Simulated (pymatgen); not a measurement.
# Simulated X-ray powder pattern of EuTiO₃

EuTiO₃ is cubic, space group Pm3̄m (No. 221). This is a computed pattern, not a measured one: kinematic X-ray intensities for Cu Kα₁ radiation (1.5406 Å) from 10° to 90°, with B factors of 0.5 to 0.9 Å² and neutral spherical atoms. Lines under 1 % of the strongest are left out. Each line is drawn as a peak 0.32° wide.

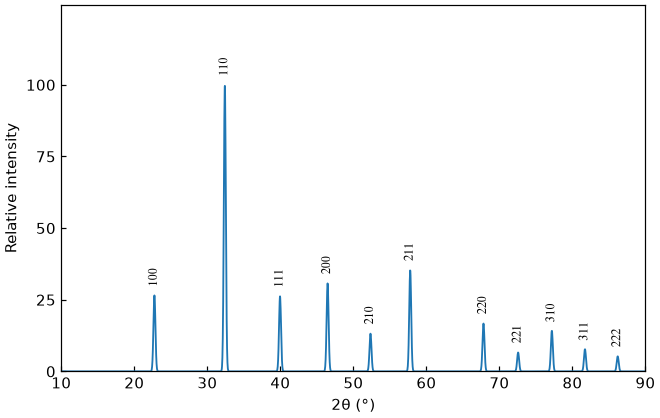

**Where would the line at 46.47° stand with Co Kα radiation (1.79026 Å)?** The spacing stays at 1.952 Å, so sin θ = 1.79026 / (2 × 1.952) = 0.4586 and 2θ = 54.6°.

**What d belongs to the highest line, at 2θ = 32.40°?** d = λ / (2 sin θ) = 1.5406 / (2 × sin 16.200°) = 2.761 Å; the planes are (110).

**The line at 46.47° is (200). How long is the edge of the cubic cell?** a = d√4 = 1.952 × 2.000 = 3.90 Å.

Run time: 1.3 s on 1 thread of Arm Neoverse V2, shared host (pymatgen, X-ray powder pattern, EuTiO3).
